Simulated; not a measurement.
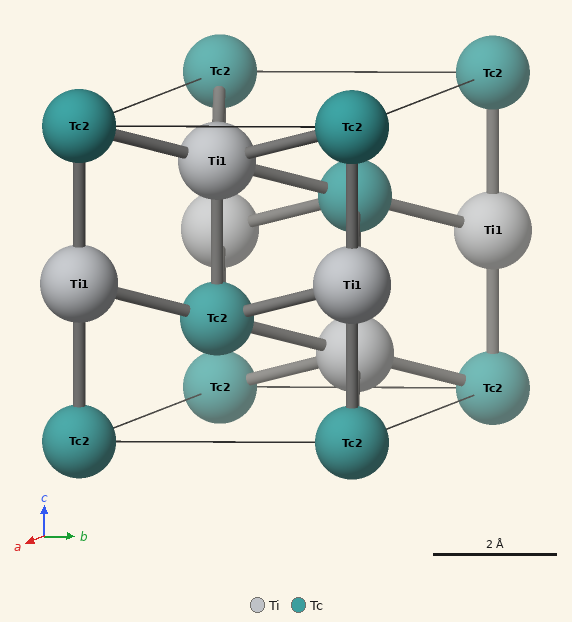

*The structure as given in the input (ball-and-stick view of the cell 3 times as large as that of the calculation, set on its symmetry axes, seen at an oblique angle; atoms are numbered from 1 in the order of the input).*

**Field-gradient calculation of TiTc**

The run: field-gradient calculation of TiTc (R-3m, 2 atoms in the cell). Method and program: DFT, PBEsol, PAW with the program's default frozen-core files, scalar-relativistic, no spin polarisation.

The structure derives from an entry of the Crystallography Open Database. It belongs to a series of runs on one base structure; here: equal xy, yz and zx shear strains of -2 %, PAW files. Figures and captions count atoms from 1; the log counts them from 0 in places.

## Input
```yaml
crystal:
  lattice:
    - [3.11, -0.0311, -0.0311]
    - [-0.0311, 3.11, -0.0311]
    - [-0.0311, -0.0311, 3.11]
  atoms:
    - { symbol: Ti, position: [0.5, 0.5, 0.5] }
    - { symbol: Tc, position: [0.0, 0.0, 0.0] }
kpoints:
  mp_grid: { grid: [12, 12, 12] }
scf:
  occupations: { method: fermi_dirac, width: 0.08 }
hamiltonian:
  xc: pbesol
  pseudopotentials: { kind: paw }
output:
  forces: true
  stress: true
  eigenvalues: true
  efg: { contact_densities: true }
  write_density: true
  write_potential: true
  elf: true
  volumetric_format: npy
```

Run as:
```bash
dft run input.yaml --threads 1 --pin off --max-ram 3072MiB --backend cpu --events-out ev --progress --plain --runs-dir out
```

## The program's output
```
Tc: output.efg is read without spin–orbit coupling, which moves field gradients at and beside such atoms by some per cent and up to a factor of two; PAW files take it under magnetization.noncollinear and magnetization.spin_orbit
Engine: dft, aarch64-unknown-linux-gnu
Pseudopotentials: kind: paw
Pseudopotential: Ti, paw, valence charge 12, recommended cutoff 420 eV (normal), Ti.paw
Pseudopotential: Tc, paw, valence charge 15, recommended cutoff 500 eV (normal), Tc.paw
Functional definition: PBEsol
  exchange = pbesol_x
  correlation = pbesol_c
Crystal: 2 atoms, lattice volume = 30.071 Å³
Basis set: ecut = 500 eV, 745 PW (Γ), exchange–correlation on 48×48×48 points (8 copies of the dense FFT grid, shifted against one another)
Bands: 18, of which v1, the nominal top of the filled ones, is band 14 counted from 1 (13 counted from 0)
Symmetry: 12 space group operations
Space group: R-3m (ITA 166), of the structure as read, at distance tolerance 3.1e-5 Å
k-points: 189 of 1728
Non-local potential: Ti, projectors of the file, l = 0: 3, l = 1: 2, l = 2: 3, l = 3: 1
Non-local potential: Tc, projectors of the file, l = 0: 3, l = 1: 3, l = 2: 2, l = 3: 2
PAW form: soft (Blöchl's): semilocal exchange-correlation on the pseudo side does not see the compensation charge
PAW frozen core: Ti, regenerated for the run's functional, and the local potential with it (the file was generated under x = pbe(κ = 0.804, μ = 0.2195149727645171), c = pbe(β = 0.06672455060314922))
PAW frozen core: Tc, regenerated for the run's functional, and the local potential with it (the file was generated under x = pbe(κ = 0.804, μ = 0.2195149727645171), c = pbe(β = 0.06672455060314922))
PAW one-centre angular grid: Ti, 590 points (default); XC on 64 Gauss nodes
PAW one-centre angular grid: Tc, 590 points (default); XC on 64 Gauss nodes
Initial density: superposition of atomic densities (chi_scale 0.1, normalization cell, long waves kept (reshape's long-wave potential 0.00 eV rms))
Initial wavefunctions: pseudopotential atomic-orbital guess
Functional: x = pbesol(κ = 0.804, μ = 0.12345679012345678), c = pbesol(β = 0.046)
SCF iter   1: F=—  HF=-7812.927692 eV  |F-HF|=—  |Δ(HF+E_count)|=         —  Δρ=6.55e-2  dr2=1.12e0  ethr=3.10e-3  ⟨swp⟩=4.8  Hψ=13631  notcnv=0
preconditioner: auto → none  [metal: Δε(μ)=0.030 eV  Ē_g=4.643 eV  σ=0.080 eV  W_gap=0.09  n_scr=6 (ndim 8)  ℏωp=22.5 eV  f_vac=0.000  D(μ)=1.38/eV (n_scr^D=12)  sad-step TF]
SCF iter   2: F=—  HF=-7812.631472 eV  |F-HF|=—  |Δ(HF+E_count)|=   2.96e-1  Δρ=3.28e-2  dr2=2.65e-1  ethr=3.10e-3  ⟨swp⟩=2.7  Hψ=6397  notcnv=0
SCF iter   3: F=—  HF=-7812.549265 eV  |F-HF|=—  |Δ(HF+E_count)|=   8.22e-2  Δρ=3.08e-3  dr2=1.33e-3  ethr=9.83e-4  ⟨swp⟩=3.0  Hψ=6823  notcnv=0
SCF iter   4: F=—  HF=-7812.549675 eV  |F-HF|=—  |Δ(HF+E_count)|=   4.10e-4  Δρ=4.01e-4  dr2=6.26e-5  ethr=4.92e-6  ⟨swp⟩=2.2  Hψ=5665  notcnv=0
SCF iter   5: F=—  HF=-7812.549653 eV  |F-HF|=—  |Δ(HF+E_count)|=   2.20e-5  Δρ=7.50e-5  dr2=1.81e-6  ethr=2.32e-7  ⟨swp⟩=2.0  Hψ=3787  notcnv=0
SCF iter   6: F=-7812.549653 eV  HF=-7812.549653 eV  |F-HF|=3.22e-9  |Δ(HF+E_count)|=   1.68e-7  Δρ=9.54e-6  dr2=1.18e-8  ethr=3.70e-10  ⟨swp⟩=8.6  Hψ=21811  notcnv=0
SCF 1 converged in 6 iterations: F = -7812.549653 eV  dr2 = 1.18e-8
  greatest PAW one-centre occupation: 0.999 electrons in one spin orbital (limit 2), on the Ti atom at site 0 (counted from 0), in its partial waves of l = 0
```

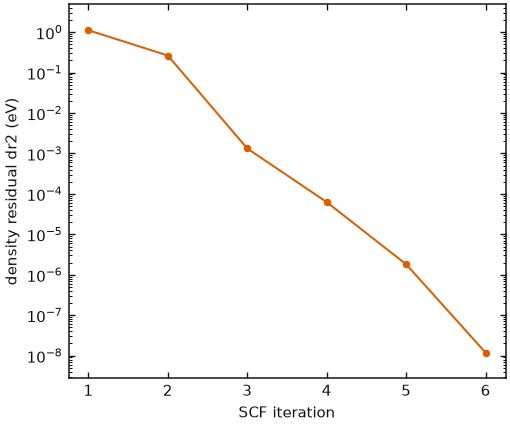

*Convergence of the self-consistent field: density residual dr2 against the SCF iteration.*

The residual falls at every step.

```
SCF converged after 6 iterations
Free energy (F): -7812.549653 eV
Harris-Foulkes:  -7812.549653 eV  (|F-HF|=3.22e-9)
Internal energy: -7812.514738 eV  (E = F + TS)
E sigma→0 (E₀):  -7812.532195 eV
Entropy (-TS):   -0.034915 eV (-17.457 meV/atom)
Fermi energy:    17.909871 eV
--- Per-component energies (eV) ---
  E_band       = -205.541937
  E_kinetic    = 897.483882
  E_local      = -1984.298669  (includes V_loc(G=0)·N_el)
  E_nonlocal   = 296.429904
  E_hartree    = 646.600197
  E_xc         = -335.344339
  E_vxc        = -416.560357  (∫ρ·V_xc dr)
  E_paw        = -4241.698709  (= ΣΔE_a)
  E_vpaw       = -291.794582  (= ΣTr[D̂ρ^β])
  E_aug_tail   = 0.000074  (compensation charges beyond the density's cutoff)
  E_ewald      = -3092.053307
  E_core_change = 0.366229  (= ΣΔE_core)
  E_smearing   = -0.034915  (= −TS)
  E_closure    = -0.000000  (closes the sum)
  Σ components = -7812.549653   (vs F -7812.549653, Δ=0.00e0)
--- Forces (eV/Å), atoms counted from 1 ---
  atom   1  Ti     0.00000000     0.00000000    -0.00000000
  atom   2  Tc    -0.00000000    -0.00000000    -0.00000000
  max |Σ_I F_I| component: 2.79e-29 eV/Å
--- Stress (GPa, compression-positive) ---
       -7.957910       1.226877       1.226877
        1.226877      -7.957910       1.226877
        1.226877       1.226877      -7.957910
  P = ⅓ Tr σ = -7.9579 GPa (-79.579 kbar)
--- PAW observables at the nuclei: V_zz in 10²¹ V/m², potentials from the cell's mean, atoms counted from 1 ---
  atom   1  Ti V_zz =    +0.011363   η = 0.0000   by run symmetry: allowed
            electrostatic potential = -2537.158578 V   contact ρ = 56645.865778 e/Å³
  atom   2  Tc V_zz =    +1.328221   η = 0.0000   by run symmetry: allowed
            electrostatic potential = -6580.853495 V   contact ρ = 681483.819665 e/Å³
--- Band table (eV; the first three rows and the last of 189) ---
  k-point 0: bands = ["-48.0782", "-38.1186", "-20.1175", "-20.0969", "-20.0969", "-14.3772", "-14.3772", "-14.3714", "11.4807", "13.9534", "13.9534", "17.4260", "17.7770", "17.7770", "20.4669", "20.4669", "22.0288", "22.0288"]
  k-point 1: bands = ["-48.0771", "-38.1178", "-20.1217", "-20.1019", "-20.0947", "-14.3919", "-14.3780", "-14.3746", "11.6238", "14.0253", "14.0612", "17.4358", "17.7484", "17.8046", "20.3224", "20.5162", "21.7516", "21.8562"]
  k-point 2: bands = ["-48.0740", "-38.1155", "-20.1487", "-20.1000", "-20.0889", "-14.4360", "-14.3800", "-14.3791", "12.0366", "14.2371", "14.3618", "17.4429", "17.6754", "17.9157", "19.9163", "20.6541", "21.1234", "21.2734"]
  k-point 188: bands = ["-48.0316", "-38.0651", "-20.2457", "-20.2457", "-20.2449", "-14.5765", "-14.5765", "-14.5754", "15.4534", "15.4534", "15.6213", "17.2778", "17.2778", "17.4698", "20.1128", "20.1128", "21.5186", "21.5186"]
```

## File v_z.tsv
```
# z_ang	v_es[eV]	v_tot[eV]
# format = dft-planar-average/11
# xc	pbesol
# density_cutoff_ev	2000
# datasets	Ti=:simpson_from_first_knot:soft:shift=-797321	Tc=:simpson_from_first_knot:soft:shift=-542101
# lattice	3.110000000	-0.031100000	-0.031100000
# lattice	-0.031100000	3.110000000	-0.031100000
# lattice	-0.031100000	-0.031100000	3.110000000
# sites	2
# site	22	1.523900000	1.523900000	1.523900000
# site	43	0.000000000	0.000000000	0.000000000
0.000000	-3.219988e0	-1.765022e1
0.129596	-2.330555e0	-1.667801e1
0.259193	1.538977e-1	-1.393175e1
0.388789	3.674861e0	-9.957541e0
0.518385	7.373962e0	-5.638861e0
0.647981	1.018191e1	-2.223568e0
0.777578	1.146574e1	-5.502931e-1
0.907174	1.147160e1	-4.384365e-1
1.036770	1.087076e1	-1.162557e0
1.166367	1.015142e1	-2.090993e0
1.295963	9.515105e0	-2.898054e0
1.425559	9.090913e0	-3.414594e0
1.555155	8.939110e0	-3.595276e0
1.684752	9.090913e0	-3.414594e0
1.814348	9.515105e0	-2.898054e0
1.943944	1.015142e1	-2.090993e0
2.073541	1.087076e1	-1.162557e0
2.203137	1.147160e1	-4.384365e-1
2.332733	1.146574e1	-5.502931e-1
2.462330	1.018191e1	-2.223568e0
2.591926	7.373962e0	-5.638861e0
2.721522	3.674861e0	-9.957541e0
2.851118	1.538977e-1	-1.393175e1
2.980715	-2.330555e0	-1.667801e1
```

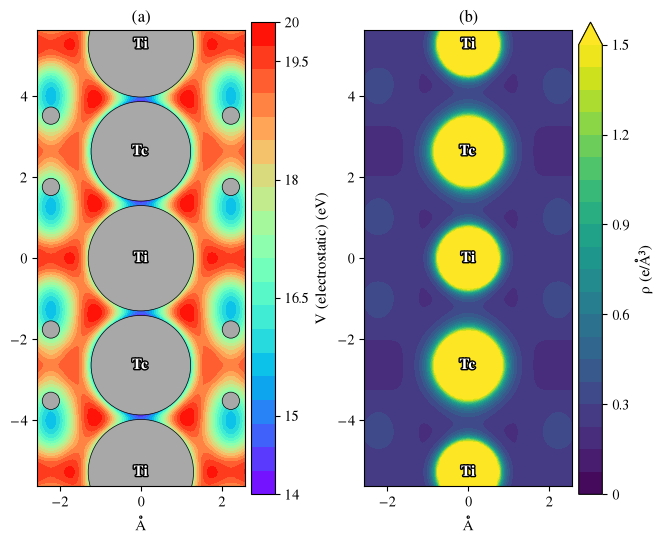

*(a) electrostatic potential (local pseudopotential plus Hartree) felt by an electron; (b) valence charge density (pseudo) on the (010) plane of the conventional cell. Grey discs, where drawn, cover atomic cores.*

Atoms in the plane: Ti and Tc. Ti–Tc (2.64 Å): ρ at the midpoint is about 0.36 e/Å³. Away from the nuclei the density in this plane falls to 0.18 e/Å³ at its lowest. Outside the cores the potential energy rises away from the atoms and is highest about 1.7 Å from the nearest atoms; outside the discs it spans about 6 eV, and its zero is arbitrary. In a PAW calculation such maps are meaningful between the atoms, not at the nuclei.

## Results in brief

| quantity | value |
| --- | --- |
| outcome | converged |
| space group (tolerance 0.01 Å) | R-3m (166) |
| electrons treated | 27 |
| free energy | −7812.5497 eV |
| Fermi energy | 17.910 eV |
| pressure | −7.96 GPa |
| field gradient V_zz (10²¹ V/m²) | Ti 0.0114, Tc 1.33 |
| largest force (length of the vector) | under 0.001 eV/Å |
| hardware | 1 thread of Arm Neoverse V2, 24 GiB of memory available, shared host |
| wall time | 7.5 s |
| peak memory | 0.42 GiB |

Warnings of the run: the field gradients leave out spin–orbit coupling. The cell is under a tension of 8.0 GPa at this level, so it is not at its equilibrium volume.
